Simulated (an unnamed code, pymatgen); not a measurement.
# Which functional gets the lattice constants of LaNi₂P₂ right?

LaNi₂P₂, tetragonal, space group I4/mmm (No. 139); a = 4.007 Å and c = 9.632 Å, as measured (Journal of Solid State Chemistry 35, 312 (1980)). The cell and the atoms were relaxed at zero pressure with six functionals in the unnamed code.

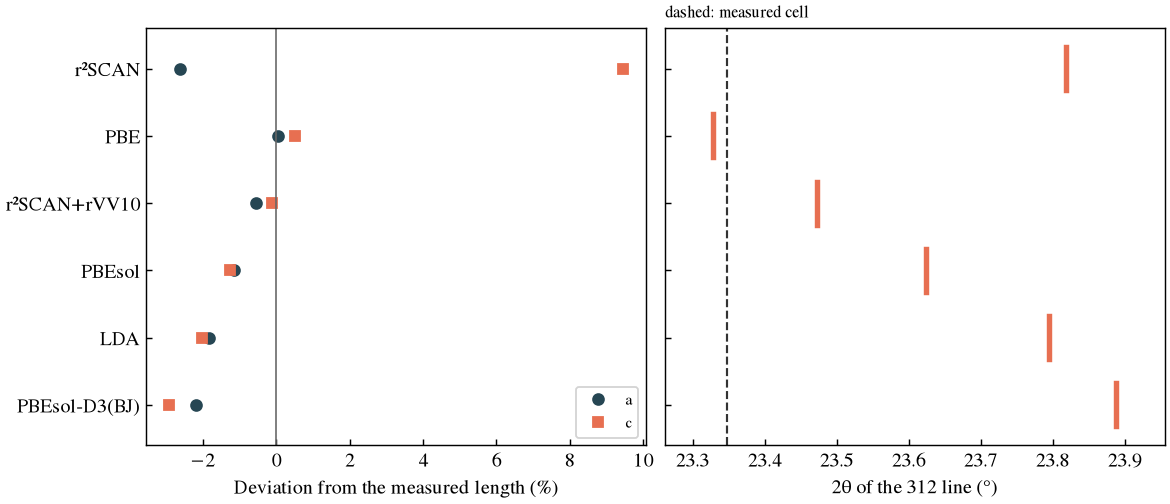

PBE comes closest to the measured volume (+0.6 %); PBEsol-D3(BJ) gives the smallest cell (−7.1 %) and r²SCAN the largest (+3.8 %). LDA, PBEsol and PBE follow in their usual order: LDA binds most strongly, PBE least. The dispersion correction in PBEsol-D3(BJ) makes the cell's volume 3.7 % smaller than with PBEsol alone, most of all along c. In a powder pattern that matters: with X-rays of 0.4959 Å the (312) line stands at 23.35° for the measured cell and between 23.33° and 23.89° for the computed ones. The computed cells leave out thermal expansion and zero-point motion, which usually make a real cell slightly larger; the temperature of the measurement isn't recorded.

| functional | a (Å) | c (Å) | volume (%) |
| --- | --- | --- | --- |
| measured | 4.007 | 9.632 |  |
| PBEsol-D3(BJ) | 3.919 | 9.351 | −7.1 |
| LDA | 3.933 | 9.437 | −5.6 |
| PBEsol | 3.961 | 9.510 | −3.5 |
| r²SCAN+rVV10 | 3.985 | 9.619 | −1.2 |
| PBE | 4.009 | 9.680 | +0.6 |
| r²SCAN | 3.902 | 10.543 | +3.8 |

Run times and hardware (LaNi2P2), all on 4 threads of Intel Xeon Platinum 8488C (Sapphire Rapids), shared host:

| program | run | level | atoms | k-mesh | cutoff | wall time |
| --- | --- | --- | --- | --- | --- | --- |
| pymatgen | X-ray powder pattern | – | – | – | – | 2.6 s |
| unnamed code | cell relaxation | PBEsol, spin-polarised | 5 | 12×12×12 | 420 eV | 94 s |
| unnamed code | cell relaxation | PBE, spin-polarised | 5 | 12×12×12 | 420 eV | 78 s |
| unnamed code | cell relaxation | LDA, spin-polarised | 5 | 12×12×12 | 420 eV | 75 s |
| unnamed code | cell relaxation | r2SCAN, spin-polarised | 5 | 12×12×12 | 500 eV | 7.4 min |
| unnamed code | cell relaxation | r2SCAN+rVV10, spin-polarised | 5 | 12×12×12 | 500 eV | 3.2 min |
| unnamed code | cell relaxation | PBEsol-D3(BJ), spin-polarised | 5 | 12×12×12 | 420 eV | 77 s |
